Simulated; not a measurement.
# The substitutional impurity P_Ga in GaN (P6_3mc) at charge 0

Wanted: the geometry of P_Ga at charge 0 in GaN (P6_3mc), and the states that it brings. We take a cell of 72 host atoms with 1 Ga taken out and 1 P put in.

Program: an electronic-structure code. Level of theory: plane-wave PAW DFT, r2SCAN; relaxation and single points of a defect supercell. Results are calculated unless marked as measured.

## Step 1: The structure

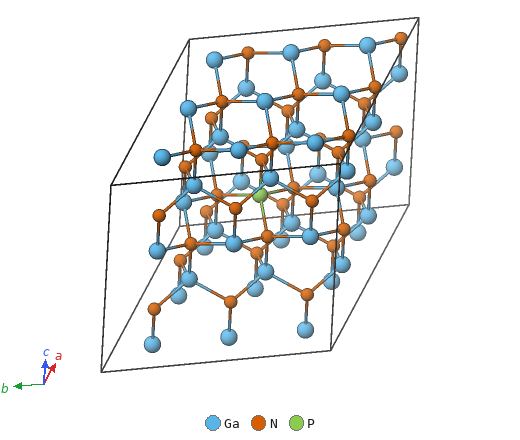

The starting structure, seen from a free direction (gallium blue, nitrogen orange, phosphorus green). Some periodic images of atoms are drawn too.

The cell holds 72 atoms: 35 Ga, 36 N and 1 P. Cell: a = 9.550 Å, b = 9.550 Å, c = 10.368 Å, α = 90.0°, β = 90.0°, γ = 120.0°. It derives from GaN (space group P6_3mc). Nearest the centre at fractional (0.444, 0.556, 0.500): P34 at 0.00 Å, N11 at 1.95 Å, N43 at 1.95 Å, N35 at 1.95 Å, N40 at 1.95 Å, Ga9 at 3.18 Å, Ga13 at 3.18 Å, Ga41 at 3.18 Å.

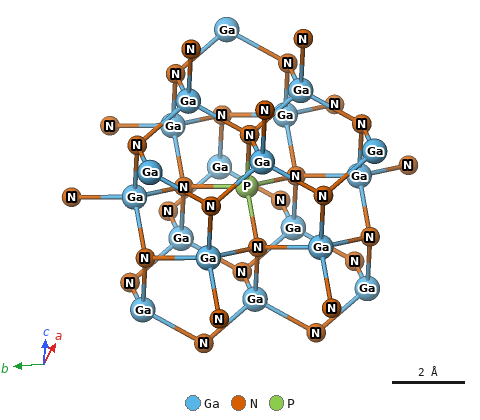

The atoms within 5 Å of the centre.

Coordinates:

```xyz
72
Lattice="9.5498 0.0000 0.0000 -4.7749 8.2704 0.0000 0.0000 0.0000 10.3677" Properties=species:S:1:pos:R:3 pbc="T T T"
Ga    1.5916    0.9189    2.5873
Ga    0.0000    1.8379    5.1792
N     1.5916    0.9189    4.5405
N     0.0000    1.8379    1.9486
Ga    1.5916    0.9189    7.7711
Ga    0.0000    1.8379   10.3630
N     1.5916    0.9189    9.7243
N     0.0000    1.8379    7.1324
Ga    0.0000    3.6757    2.5873
Ga   -1.5916    4.5947    5.1792
N     0.0000    3.6757    4.5405
N    -1.5916    4.5947    1.9486
Ga    0.0000    3.6757    7.7711
Ga   -1.5916    4.5947   10.3630
N     0.0000    3.6757    9.7243
N    -1.5916    4.5947    7.1324
Ga   -1.5916    6.4325    2.5873
Ga   -3.1833    7.3515    5.1792
N    -1.5916    6.4325    4.5405
N    -3.1833    7.3515    1.9486
Ga   -1.5916    6.4325    7.7711
Ga   -3.1833    7.3515   10.3630
N    -1.5916    6.4325    9.7243
N    -3.1833    7.3515    7.1324
Ga    4.7749    0.9189    2.5873
Ga    3.1833    1.8379    5.1792
N     4.7749    0.9189    4.5405
N     3.1833    1.8379    1.9486
Ga    4.7749    0.9189    7.7711
Ga    3.1833    1.8379   10.3630
N     4.7749    0.9189    9.7243
N     3.1833    1.8379    7.1324
Ga    3.1833    3.6757    2.5873
P     1.5916    4.5947    5.1792
N     3.1833    3.6757    4.5405
N     1.5916    4.5947    1.9486
Ga    3.1833    3.6757    7.7711
Ga    1.5916    4.5947   10.3630
N     3.1833    3.6757    9.7243
N     1.5916    4.5947    7.1324
Ga    1.5916    6.4325    2.5873
Ga    0.0000    7.3515    5.1792
N     1.5916    6.4325    4.5405
N     0.0000    7.3515    1.9486
Ga    1.5916    6.4325    7.7711
Ga    0.0000    7.3515   10.3630
N     1.5916    6.4325    9.7243
N     0.0000    7.3515    7.1324
Ga    7.9582    0.9189    2.5873
Ga    6.3665    1.8379    5.1792
N     7.9582    0.9189    4.5405
N     6.3665    1.8379    1.9486
Ga    7.9582    0.9189    7.7711
Ga    6.3665    1.8379   10.3630
N     7.9582    0.9189    9.7243
N     6.3665    1.8379    7.1324
Ga    6.3665    3.6757    2.5873
Ga    4.7749    4.5947    5.1792
N     6.3665    3.6757    4.5405
N     4.7749    4.5947    1.9486
Ga    6.3665    3.6757    7.7711
Ga    4.7749    4.5947   10.3630
N     6.3665    3.6757    9.7243
N     4.7749    4.5947    7.1324
Ga    4.7749    6.4325    2.5873
Ga    3.1833    7.3515    5.1792
N     4.7749    6.4325    4.5405
N     3.1833    7.3515    1.9486
Ga    4.7749    6.4325    7.7711
Ga    3.1833    7.3515   10.3630
N     4.7749    6.4325    9.7243
N     3.1833    7.3515    7.1324
```

The host's dielectric constants go in as inputs: (5.83, 5.83, 6.02) for the electrons alone, (10.10, 10.10, 11.19) with the ions, computed on the host (DFPT, PBEsol, on the r2SCAN cell), and a cell off the functional's own equilibrium shifts the ionic part.

The cell's shortest repeat is 9.5 Å.

## Step 2: Geometry, r2SCAN

Random displacements of about 0.05 Å break the site symmetry at the start, so that the relaxation can reach a distorted minimum if there is one. Forces are taken at one point at (¼, ¼, ¼).

The input, q0.relax/input.yaml:

```yaml
crystal:
  lattice:
    - [9.54981763, 0.0, 0.0]
    - [-4.77490882, 8.27038467, 0.0]
    - [0.0, 0.0, 10.36766323]
  atoms:
    - { symbol: Ga, position: [0.22222222, 0.11111111, 0.24955312] }
    - { symbol: Ga, position: [0.11111111, 0.22222222, 0.49955312] }
    - { symbol: "N", position: [0.22222222, 0.11111111, 0.43794688] }
    - { symbol: "N", position: [0.11111111, 0.22222222, 0.18794688] }
    - { symbol: Ga, position: [0.22222222, 0.11111111, 0.74955312] }
    - { symbol: Ga, position: [0.11111111, 0.22222222, 0.99955312] }
    - { symbol: "N", position: [0.22222222, 0.11111111, 0.93794688] }
    - { symbol: "N", position: [0.11111111, 0.22222222, 0.68794688] }
    - { symbol: Ga, position: [0.22222222, 0.44444444, 0.24955312] }
    - { symbol: Ga, position: [0.11111111, 0.55555556, 0.49955312] }
    - { symbol: "N", position: [0.22222222, 0.44444444, 0.43794688] }
    - { symbol: "N", position: [0.11111111, 0.55555556, 0.18794688] }
    - { symbol: Ga, position: [0.22222222, 0.44444444, 0.74955312] }
    - { symbol: Ga, position: [0.11111111, 0.55555556, 0.99955312] }
    - { symbol: "N", position: [0.22222222, 0.44444444, 0.93794688] }
    - { symbol: "N", position: [0.11111111, 0.55555556, 0.68794688] }
    - { symbol: Ga, position: [0.22222222, 0.77777778, 0.24955312] }
    - { symbol: Ga, position: [0.11111111, 0.88888889, 0.49955312] }
    - { symbol: "N", position: [0.22222222, 0.77777778, 0.43794688] }
    - { symbol: "N", position: [0.11111111, 0.88888889, 0.18794688] }
    - { symbol: Ga, position: [0.22222222, 0.77777778, 0.74955312] }
    - { symbol: Ga, position: [0.11111111, 0.88888889, 0.99955312] }
    - { symbol: "N", position: [0.22222222, 0.77777778, 0.93794688] }
    - { symbol: "N", position: [0.11111111, 0.88888889, 0.68794688] }
    - { symbol: Ga, position: [0.55555556, 0.11111111, 0.24955312] }
    - { symbol: Ga, position: [0.44444444, 0.22222222, 0.49955312] }
    - { symbol: "N", position: [0.55555556, 0.11111111, 0.43794688] }
    - { symbol: "N", position: [0.44444444, 0.22222222, 0.18794688] }
    - { symbol: Ga, position: [0.55555556, 0.11111111, 0.74955312] }
    - { symbol: Ga, position: [0.44444444, 0.22222222, 0.99955312] }
    - { symbol: "N", position: [0.55555556, 0.11111111, 0.93794688] }
    - { symbol: "N", position: [0.44444444, 0.22222222, 0.68794688] }
    - { symbol: Ga, position: [0.55555556, 0.44444444, 0.24955312] }
    - { symbol: P, position: [0.44444444, 0.55555556, 0.49955312] }
    - { symbol: "N", position: [0.55555556, 0.44444444, 0.43794688] }
    - { symbol: "N", position: [0.44444444, 0.55555556, 0.18794688] }
    - { symbol: Ga, position: [0.55555556, 0.44444444, 0.74955312] }
    - { symbol: Ga, position: [0.44444444, 0.55555556, 0.99955312] }
    - { symbol: "N", position: [0.55555556, 0.44444444, 0.93794688] }
    - { symbol: "N", position: [0.44444444, 0.55555556, 0.68794688] }
    - { symbol: Ga, position: [0.55555556, 0.77777778, 0.24955312] }
    - { symbol: Ga, position: [0.44444444, 0.88888889, 0.49955312] }
    - { symbol: "N", position: [0.55555556, 0.77777778, 0.43794688] }
    - { symbol: "N", position: [0.44444444, 0.88888889, 0.18794688] }
    - { symbol: Ga, position: [0.55555556, 0.77777778, 0.74955312] }
    - { symbol: Ga, position: [0.44444444, 0.88888889, 0.99955312] }
    - { symbol: "N", position: [0.55555556, 0.77777778, 0.93794688] }
    - { symbol: "N", position: [0.44444444, 0.88888889, 0.68794688] }
    - { symbol: Ga, position: [0.88888889, 0.11111111, 0.24955312] }
    - { symbol: Ga, position: [0.77777778, 0.22222222, 0.49955312] }
    - { symbol: "N", position: [0.88888889, 0.11111111, 0.43794688] }
    - { symbol: "N", position: [0.77777778, 0.22222222, 0.18794688] }
    - { symbol: Ga, position: [0.88888889, 0.11111111, 0.74955312] }
    - { symbol: Ga, position: [0.77777778, 0.22222222, 0.99955312] }
    - { symbol: "N", position: [0.88888889, 0.11111111, 0.93794688] }
    - { symbol: "N", position: [0.77777778, 0.22222222, 0.68794688] }
    - { symbol: Ga, position: [0.88888889, 0.44444444, 0.24955312] }
    - { symbol: Ga, position: [0.77777778, 0.55555556, 0.49955312] }
    - { symbol: "N", position: [0.88888889, 0.44444444, 0.43794688] }
    - { symbol: "N", position: [0.77777778, 0.55555556, 0.18794688] }
    - { symbol: Ga, position: [0.88888889, 0.44444444, 0.74955312] }
    - { symbol: Ga, position: [0.77777778, 0.55555556, 0.99955312] }
    - { symbol: "N", position: [0.88888889, 0.44444444, 0.93794688] }
    - { symbol: "N", position: [0.77777778, 0.55555556, 0.68794688] }
    - { symbol: Ga, position: [0.88888889, 0.77777778, 0.24955312] }
    - { symbol: Ga, position: [0.77777778, 0.88888889, 0.49955312] }
    - { symbol: "N", position: [0.88888889, 0.77777778, 0.43794688] }
    - { symbol: "N", position: [0.77777778, 0.88888889, 0.18794688] }
    - { symbol: Ga, position: [0.88888889, 0.77777778, 0.74955312] }
    - { symbol: Ga, position: [0.77777778, 0.88888889, 0.99955312] }
    - { symbol: "N", position: [0.88888889, 0.77777778, 0.93794688] }
    - { symbol: "N", position: [0.77777778, 0.88888889, 0.68794688] }
  host:
    repeats: [3, 3, 2]
    atoms:
      - { symbol: Ga, position: [0.66666667, 0.33333333, 0.49910624] }
      - { symbol: Ga, position: [0.33333333, 0.66666667, 0.99910624] }
      - { symbol: "N", position: [0.66666667, 0.33333333, 0.87589376] }
      - { symbol: "N", position: [0.33333333, 0.66666667, 0.37589376] }
basis:
  ecutwfc: 500
  xc_grid: 2
hamiltonian:
  xc: r2scan
  pseudopotentials: { kind: paw, paw: { folder: soft_1 } }
kpoints:
  mp_grid: { grid: [1, 1, 1], shift: [0.25, 0.25, 0.25] }
scf:
  occupations: { method: fixed }
  max_iter: 80
output:
  forces: true
  charged_corrections:
    epsilon: [5.83, 5.83, 6.02]
    static_epsilon: [10.1, 10.1, 11.19]
    defect_position: [0.444444, 0.555556, 0.499553]
relax:
  f_tol: 0.02
  max_steps: 80
  random_displacement: { amplitude: 0.05, seed: 3167 }
checkpoint:
  write: "../q0.relax.run"
  compress: false
  write_wavefunctions: true
  write_every: 100000
```

Started as:

```console
$ dft run input.yaml --threads 8 --pin off --max-ram 15073MiB --backend cpu --events-out ev --progress --plain --runs-dir out
```

Numbers of over 12 decimals in the logs are rounded to 6 here.

Log:

```text
[... repeated set-up lines and file paths are left out, and long positions are rounded to six places ...]
Engine: dft, aarch64-unknown-linux-gnu
Pseudopotentials: kind: paw
Pseudopotential: Ga, paw, valence charge 13, recommended cutoff 500 eV (meta_gga), soft_1/Ga.paw
Pseudopotential: N, paw, valence charge 5, recommended cutoff 500 eV (meta_gga), soft_1/N.paw
Pseudopotential: P, paw, valence charge 5, recommended cutoff 500 eV (meta_gga), soft_1/P.paw
Functional definition: r2SCAN
  parameter k0 = 0.174
  parameter k1 = 0.065
  parameter a1 = 4.9479
  exchange = r2scan_x(k0 = k0, k1 = k1, a1 = a1)
  correlation = r2scan_c
Crystal: 72 atoms, lattice volume = 818.845 Å³
Basis set: ecut = 500 eV, 20899 PW (Γ), exchange–correlation on 144×144×160 points (8 copies of the dense FFT grid, shifted against one another)
Bands: 392, of which v1, the nominal top of the filled ones, is band 320 counted from 1 (319 counted from 0)
Symmetry: 1 space group operations
k-points: 1
Non-local potential: Ga, projectors of the file, l = 0: 2, l = 1: 2, l = 2: 3, l = 3: 1
Non-local potential: N, projectors of the file, l = 0: 2, l = 1: 2, l = 2: 1
Non-local potential: P, projectors of the file, l = 0: 2, l = 1: 2, l = 2: 1
PAW form: soft (Blöchl's): semilocal exchange-correlation on the pseudo side does not see the compensation charge
PAW frozen core: Ga, regenerated for the run's functional (the file was generated under x = pbe(κ = 0.804, μ = 0.219515), c = pbe(β = 0.066725))
PAW frozen core: N, regenerated for the run's functional (the file was generated under x = pbe(κ = 0.804, μ = 0.219515), c = pbe(β = 0.066725))
PAW frozen core: P, regenerated for the run's functional (the file was generated under x = pbe(κ = 0.804, μ = 0.219515), c = pbe(β = 0.066725))
PAW one-centre angular grid: Ga, 590 points (default); XC on 160 Gauss nodes
PAW one-centre angular grid: N, 302 points (default); XC on 160 Gauss nodes
PAW one-centre angular grid: P, 302 points (default); XC on 160 Gauss nodes
Initial density: superposition of atomic densities (chi_scale 0.1, normalization cell, long waves kept (reshape's long-wave potential 0.19 eV rms))
Initial wavefunctions: pseudopotential atomic-orbital guess
Functional: x = r2scan, c = r2scan; τ floored in thin density (d = 2e-4 eV/Å³)
SCF iter   1: F=—  HF=-147333.185419 eV  |F-HF|=—  |Δ(HF+E_count)|=         —  Δρ=1.17e-1  dr2=1.03e2  dr2_τ=1.04e1  ethr=3.10e-3  ⟨swp⟩=5.0  Hψ=1038  notcnv=0  defer=70
preconditioner: auto → Resta (q_TF=auto, 2.619 Å⁻¹)  ε∞=4.4  [insulator: Δε(μ)=0.610 eV  Ē_g=17.838 eV  n_scr=236 (ndim 8)  ℏωp=32.8 eV  f_vac=0.000  ε∞_Penn≈4.4]
SCF iter   2: F=—  HF=-147312.644949 eV  |F-HF|=—  |Δ(HF+E_count)|=    2.05e1  Δρ=5.24e-2  dr2=1.28e1  dr2_τ=1.56e0  ethr=3.10e-3  ⟨swp⟩=3.0  Hψ=758  notcnv=0  defer=70
SCF iter   3: F=—  HF=-147313.710394 eV  |F-HF|=—  |Δ(HF+E_count)|=    1.07e0  Δρ=2.13e-2  dr2=2.76e0  dr2_τ=2.21e-1  ethr=2.00e-3  ⟨swp⟩=2.0  Hψ=543  notcnv=0  defer=68
SCF iter   4: F=—  HF=-147313.606408 eV  |F-HF|=—  |Δ(HF+E_count)|=   1.04e-1  Δρ=6.77e-3  dr2=4.29e-1  dr2_τ=8.18e-2  ethr=4.32e-4  ⟨swp⟩=3.0  Hψ=652  notcnv=0  defer=70
SCF iter   5: F=—  HF=-147313.577841 eV  |F-HF|=—  |Δ(HF+E_count)|=   2.86e-2  Δρ=2.69e-3  dr2=3.80e-2  dr2_τ=2.18e-3  ethr=6.70e-5  ⟨swp⟩=3.0  Hψ=752  notcnv=0  defer=70
SCF iter   6: F=—  HF=-147313.598040 eV  |F-HF|=—  |Δ(HF+E_count)|=   2.02e-2  Δρ=1.01e-3  dr2=9.67e-3  dr2_τ=1.06e-3  ethr=5.94e-6  ⟨swp⟩=3.0  Hψ=650  notcnv=0  defer=70
SCF iter   7: F=—  HF=-147313.596803 eV  |F-HF|=—  |Δ(HF+E_count)|=   1.24e-3  Δρ=2.19e-4  dr2=4.12e-4  dr2_τ=4.35e-5  ethr=1.51e-6  ⟨swp⟩=3.0  Hψ=651  notcnv=0  defer=70
SCF iter   8: F=—  HF=-147313.596961 eV  |F-HF|=—  |Δ(HF+E_count)|=   1.58e-4  Δρ=7.48e-5  dr2=3.88e-5  dr2_τ=4.25e-6  ethr=6.44e-8  ⟨swp⟩=3.0  Hψ=676  notcnv=0  defer=70
[...]
relax step   6: F+E_penalty+E_count = -147315.73839230 eV  Δ(F+E_penalty+E_count) = -4.400e-2 eV  max|allowed force component| = 6.249e-1 eV/Å  Δτ_max = 0.1035 Å  (6 SCF iters, dr2 threshold 1.00e-4 eV, accepted)
relax step   8: F+E_penalty+E_count = -147315.98685494 eV  Δ(F+E_penalty+E_count) = -1.529e-1 eV  max|allowed force component| = 1.480e0 eV/Å  Δτ_max = 0.1956 Å  (6 SCF iters, dr2 threshold 1.00e-4 eV, accepted)
relax step  10: F+E_penalty+E_count = -147316.42067483 eV  Δ(F+E_penalty+E_count) = -2.557e-1 eV  max|allowed force component| = 4.365e-1 eV/Å  Δτ_max = 0.1962 Å  (6 SCF iters, dr2 threshold 1.00e-4 eV, accepted)
relax step  12: F+E_penalty+E_count = -147316.51475885 eV  Δ(F+E_penalty+E_count) = -4.181e-2 eV  max|allowed force component| = 1.628e-1 eV/Å  Δτ_max = 0.0386 Å  (5 SCF iters, dr2 threshold 4.03e-5 eV, accepted)
relax step  14: F+E_penalty+E_count = -147316.51444148 eV  Δ(F+E_penalty+E_count) = +4.117e-3 eV  max|allowed force component| = 7.279e-2 eV/Å  Δτ_max = 0.0117 Å  (7 SCF iters, rejected (line search))
relax step  15: F+E_penalty+E_count = -147316.51890413 eV  Δ(F+E_penalty+E_count) = -3.458e-4 eV  max|allowed force component| = 4.698e-3 eV/Å  Δτ_max = 0.0028 Å  (7 SCF iters, accepted)
NSCF: frozen V_eff on 1 k-points
[...]
SCF 16 converged in 2 iterations: F = -147316.518904 eV  dr2 = 3.29e-9
NSCF: frozen V_eff on 1 k-points
[...]
SCF converged after 2 iterations
Free energy (F): -147316.518904 eV
Harris-Foulkes:  -147316.518904 eV  (|F-HF|=1.72e-9)
Internal energy: -147316.518904 eV  (E = F + TS)
E sigma→0 (E₀):  -147316.518904 eV
Fermi energy:    10.932257 eV
--- Per-component energies (eV) ---
  E_band       = -528.667184
  E_kinetic    = 8619.650337
  E_local      = -50768.818487  (includes V_loc(G=0)·N_el)
  E_nonlocal   = -1789.496204
  E_hartree    = 32020.949343
  E_xc         = -4183.830539
  E_vxc        = -5052.619474  (∫ρ·V_xc dr)
  E_paw        = -75646.418662  (= ΣΔE_a)
  E_vpaw       = -15854.531237  (= ΣTr[D̂ρ^β])
  E_aug_tail   = 0.000906  (compensation charges beyond the density's cutoff)
  E_vtau       = 275.246720  (kinetic-family band-sum trace: ∫τ·v_τ [+ j·A + Jᵃ·Aᵃ] dr)
  E_ewald      = -55544.543136
  E_core_change = -24.012462  (= ΣΔE_core)
  E_smearing   = -0.000000  (= −TS)
  E_closure    = 0.000000  (closes the sum)
  Σ components = -147316.518904   (vs F -147316.518904, Δ=0.00e0)
--- Forces (eV/Å), atoms counted from 1 ---
  atom   1  Ga    -0.00078960     0.00016226     0.00009255
  atom   2  Ga     0.00051402    -0.00196144    -0.00161340
  [... 6 atoms left out ...]
  atom   9  Ga    -0.00288118    -0.00150756     0.00183529
  [... 1 atom left out ...]
  atom  11  N      0.00336302     0.00226798    -0.00007370
  [... 1 atom left out ...]
  atom  13  Ga     0.00370117     0.00203810     0.00285975
  [... 19 atoms left out ...]
  atom  33  Ga     0.00215134    -0.00110630     0.00062701
  atom  34  P     -0.00344092    -0.00190341    -0.00266538
  atom  35  N      0.00057375    -0.00250767     0.00009778
  [... 4 atoms left out ...]
  atom  40  N      0.00043640     0.00263213    -0.00193934
  atom  41  Ga     0.00017188     0.00282213     0.00037579
  [... 1 atom left out ...]
  atom  43  N     -0.00162590     0.00197751     0.00057853
  [... 1 atom left out ...]
  atom  45  Ga    -0.00261542    -0.00420882     0.00475409
  [... 27 atoms left out ...]
  max |Σ_I F_I| component: 4.34e-3 eV/Å
--- Band table (eV) ---
  k-point 0: bands = ["-7.9784", "-7.1567", "-7.0089", "-6.9139", [... 384 left out ...] "18.6101", "18.6726", "18.7052", "18.7545"]
--- Relaxed structure (15 steps of the walk, 14 accepted, 0 SCFs on fresh bases) ---
  F+E_penalty+E_count = -147316.51890413 eV   max|allowed force component| = 4.698e-3 eV/Å
  atoms:
    - { symbol: Ga, position: [0.221461, 0.110307, 0.249090] }
    - { symbol: Ga, position: [0.113924, 0.224778, 0.498669] }
    [... 6 atoms left out ...]
    - { symbol: Ga, position: [0.226865, 0.446985, 0.236438] }
    [... 1 atom left out ...]
    - { symbol: N, position: [0.242592, 0.455681, 0.428454] }
    [... 1 atom left out ...]
    - { symbol: Ga, position: [0.218968, 0.443092, 0.756341] }
    [... 19 atoms left out ...]
    - { symbol: Ga, position: [0.553103, 0.446802, 0.236693] }
    - { symbol: P, position: [0.443634, 0.555746, 0.492617] }
    - { symbol: N, position: [0.544818, 0.455118, 0.428664] }
    [... 4 atoms left out ...]
    - { symbol: N, position: [0.444391, 0.555647, 0.766175] }
    - { symbol: Ga, position: [0.552834, 0.772900, 0.236621] }
    [... 1 atom left out ...]
    - { symbol: N, position: [0.543938, 0.756892, 0.428754] }
    [... 1 atom left out ...]
    - { symbol: Ga, position: [0.556885, 0.781097, 0.756391] }
    [... 27 atoms left out ...]
```

Wall time 3.2 min (8 threads of Arm Neoverse V2, shared host); peak memory 2.8 GiB; 25 min of CPU time.

Step by step:

```tsv
step	energy less that of the first step (eV)	largest force component (eV/Å)
1	0.0000	1.5378
2	-1.3069	0.9741
3	-1.9918	0.4288
4	-2.0417	0.7368
5	-2.0974	0.5007
6	-2.1414	0.6249
7	-2.2370	0.7547
8	-2.3899	1.4798
9	-2.5680	0.8637
10	-2.8237	0.4365
11	-2.8760	0.3973
12	-2.9178	0.1628
13	-2.9216	0.0347
14	-2.9175	0.0728
15	-2.9219	0.0047
```

Relaxation step 14 was tried and not accepted.

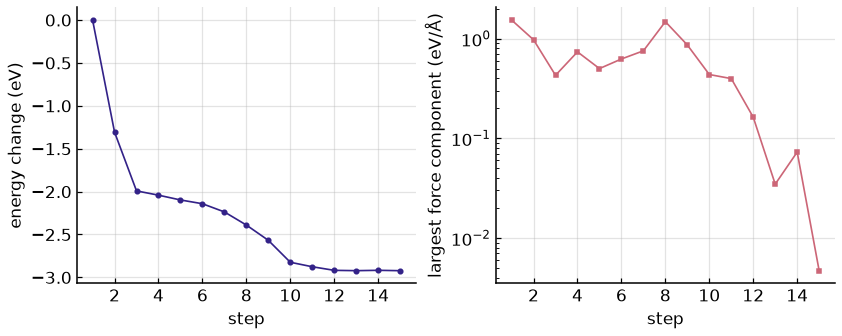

Energy and largest force along the relaxation.

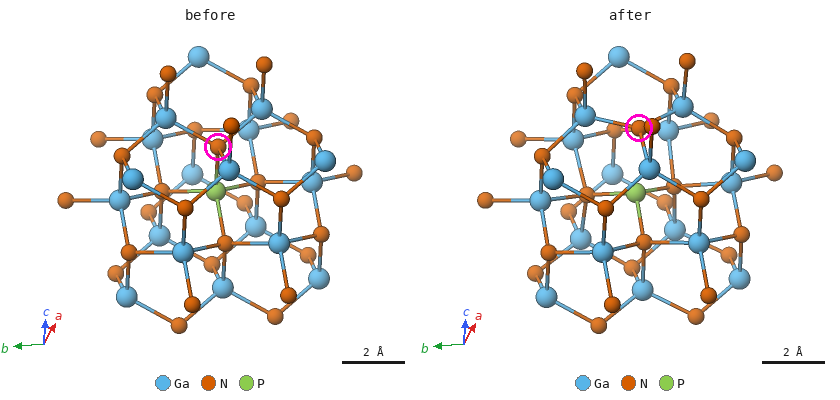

Before and after: the atoms that start within 5 Å of the centre. N40, which moves most, is ringed if it is among them.

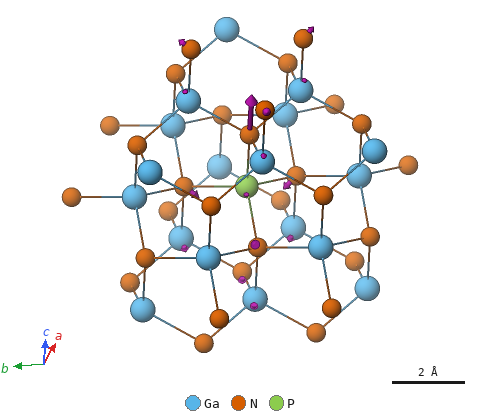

Displacements in the relaxation from the typed sites near the centre, exaggerated, the mean shift taken out; the longest in the cell stands for 0.81 Å.

The atoms that moved most (Å, from the sites as typed, ahead of the random displacement, the mean shift of all atoms taken out):

```tsv
atom	dx	dy	dz	length
N40	0.004	-0.002	0.813	0.813
Ga38	-0.002	0.002	-0.287	0.287
N43	-0.006	-0.175	-0.093	0.199
N11	0.146	0.090	-0.096	0.197
N35	-0.148	0.086	-0.094	0.195
N36	0.005	-0.003	-0.154	0.155
N47	-0.005	0.122	0.080	0.146
N15	-0.108	-0.057	0.080	0.146
```

The largest force component ends at 0.0047 eV/Å, within the tolerance of 0.02 eV/Å. The energy fell by 2.92 eV, counted from the randomly displaced start.

Neighbours of P34 at the end:

```tsv
atom	distance (Å)
N43	1.790
N11	1.791
N35	1.796
N40	2.836
Ga26	3.155
Ga2	3.155
Ga10	3.156
Ga58	3.158
Ga42	3.159
Ga66	3.160
Ga9	3.204
Ga41	3.205
Ga33	3.210
```

Among the bonds that opened: N40–P34 1.95 to 2.84 Å.

(Continued in part 2 of 2.)

[Logs are printed without paths, hosts, clocks, repeated set-up lines and the standing remarks that a program may print on its own settings, such as how far it seeks lower states.]

[Hosts, paths, dates, database ids (printed as entryN), source tags and the programs' standing remarks are cut or masked in the printed files.]

[A defect's name tells the site on which it was built; relaxed atoms can leave that site.]

[For some hosts the program warned that the k-mesh of the response run may be too coarse for force constants and the static dielectric constant; such warnings are not shown here.]
